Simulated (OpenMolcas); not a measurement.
# Ce³⁺: multiconfigurational calculation

Ce³⁺, among 8 point charges of −1 e at 2.9 Å, cube (Oh), whose field is part of the energies. Computed at this level: state-averaged SS-CASPT2, IPEA shift 0.25, imaginary shift 0.1 hartree, closed shells 5s 5p correlated, active space 1 electron in the shell 4f, basis ANO-RCC-VDZP, DKH2 scalar Hamiltonian, spin-orbit coupling by RASSI with atomic mean-field integrals (OpenMolcas).

The input:
```
&GATEWAY
Coord
1

Ce 0.0 0.0 0.0
Basis=ANO-RCC-VDZP
Group=XYZ
NoMove
AngMom=0.0 0.0 0.0
AMFI
XField
4 Angstrom 0
1.674316 1.674316 1.674316 -1.000000
1.674316 1.674316 -1.674316 -1.000000
1.674316 -1.674316 1.674316 -1.000000
1.674316 -1.674316 -1.674316 -1.000000
&SEWARD
&RASSCF
FileOrb=start.orb
Symmetry=2
Spin=2
nActEl=1 0 0
Inactive=15 12
Ras2=0 7
CIRoot=7 7 1
SDav=7
CIMx=300
Iter=120 100
PrWF=0.3
OrbListing=Nothing
MaxOrb=0
>>> COPY $Project.JobIph JOB001
&RASSI
NrOfJobIphs=1 7
1 2 3 4 5 6 7
IphNames
JOB001
EJob
SpinOrbit
DIPRint=1.0
SOCoupling=1000.0
Subsets=2
Property=9
'ANGMOM' 1 'ANGMOM' 2 'ANGMOM' 3 'MLTPL  1' 1 'MLTPL  1' 2 'MLTPL  1' 3
'AMFI' 1 'AMFI' 2 'AMFI' 3
SOProperty=3
'ANGMOM' 1 'ANGMOM' 2 'ANGMOM' 3
>>> COPY JOB001 $Project.JobIph
&CASPT2
Multistate=7 1 2 3 4 5 6 7
NoMult
Frozen=14 9
IPEA=0.25
Imaginary=0.1
MaxIter=60
WThr=0.0 0.3 0.05
PrWF=0.5
NoMix
```

The file start.orb holds starting orbitals from an earlier step. A driver script formed the levels outside the program, from RASSI's spin-orbit matrix and the CASPT2 energies (for multi-state variants, the effective Hamiltonian), averaged over the components of each term or state. The log and the time are those of the CASPT2 step.

Hardware: 1 thread of Intel Xeon (Sapphire Rapids), 256 GiB of memory available, shared host.

Run as:
```bash
OMP_NUM_THREADS=1 MOLCAS_MEM=2252 MOLCAS_PROJECT=a pymolcas a.inp > a.log  # once for each step of the input, in one work folder
```

The program's output (extracts):
```
--- CASPT2 ---
Orbital specifications:
      -----------------------

      Symmetry species                           1   2
                                                ag  au
      Frozen orbitals                           14   9
      Inactive orbitals                          1   3
      Active orbitals                            0   7
      Secondary orbitals                        21  13
      Deleted orbitals                           0   0
      Number of basis functions                 36  32
Type of calculation                        SS-CASPT2
      Fock operator                              state-specific
      IPEA shift                                 0.25
      Real shift                                 0.00
      Imaginary shift                            0.10
      The input orbitals will be transformed to quasi-canonical
Reference energy:       -8856.4288608283
      E2 (Non-variational):      -0.1704176117
      Shift correction:          -0.0001750425
      E2 (Variational):          -0.1705926542
      Total energy:           -8856.5994534825
      Residual norm:              0.0000005210
      Reference weight:           0.94976
      Contributions to the CASPT2 correlation energy
      Active & Virtual Only:          0.0000000000
      One Inactive Excited:          -0.0252885100
      Two Inactive Excited:          -0.1451291017
Reference energy:       -8856.4288608283
      E2 (Non-variational):      -0.1708861119
      Shift correction:          -0.0001775635
      E2 (Variational):          -0.1710636755
      Total energy:           -8856.5999245037
      Residual norm:              0.0000005734
      Reference weight:           0.94943
      Contributions to the CASPT2 correlation energy
      Active & Virtual Only:          0.0000000000
      One Inactive Excited:          -0.0257517018
      Two Inactive Excited:          -0.1451344101
::    CASPT2 Root  1     Total energy:  -8856.59945348
::    CASPT2 Root  2     Total energy:  -8856.59992450
::    CASPT2 Root  3     Total energy:  -8856.59992448
::    CASPT2 Root  4     Total energy:  -8856.59957032
::    CASPT2 Root  5     Total energy:  -8856.59959946
::    CASPT2 Root  6     Total energy:  -8856.59960124
::    CASPT2 Root  7     Total energy:  -8856.59729165
```

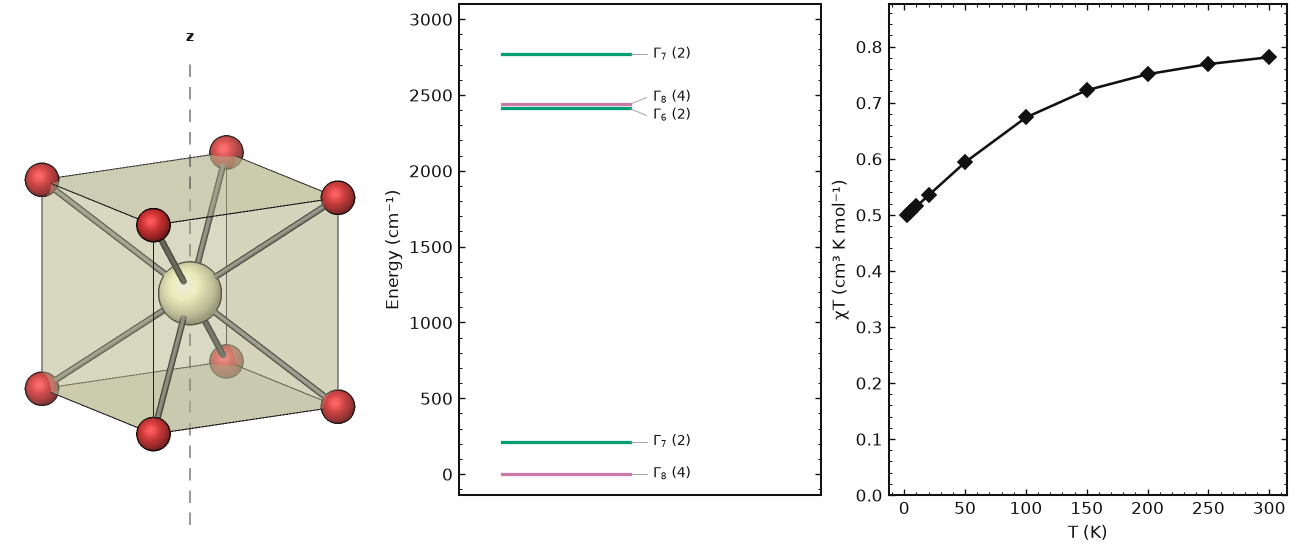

Figure 1. Ce³⁺ (4f) among 8 point charges of −1 e at 2.9 Å, arranged as: cube (Oh), with its levels and susceptibility. Labels give the representation in O, Td, D4 or D3 as the site allows (double group for half-integer spin) where it could be assigned and, in brackets, the degeneracy; spin-free states, where drawn, share the zero of the spin-orbit levels. Powder susceptibility by Van Vleck's formula. The ground level is Γ₈, 4-fold degenerate, 100 % from states of spin multiplicity 2, effective J = 2.50, with |mJ| = 1/2 the largest share (50 %). The next level lies at 213 cm⁻¹ (Γ₇). The lowest J multiplet spreads over 213 cm⁻¹. χT is 0.499 cm³ K mol⁻¹ at 2 K and 0.781 at 300 K, an effective moment of 2.50 μB.

Summary:

| quantity | value |
| --- | --- |
| outcome | converged |
| energy of the lowest spin-free term | −8856.59977 hartree |
| energy of the lowest spin-orbit level | −8856.60602 hartree |
| CASPT2 correlation energy | −0.1709 hartree |
| largest spread among components of a term | 103.4 cm⁻¹ |
| lowest reference weight | 0.949 |
| wall time | 2.2 s |

Remarks:

The components of ²T1, which symmetry makes degenerate, are split by 103 cm⁻¹ in CASPT2. This is an artefact; the levels of such states rest on averages and are uncertain by about as much. Limits: point charges have no covalency.
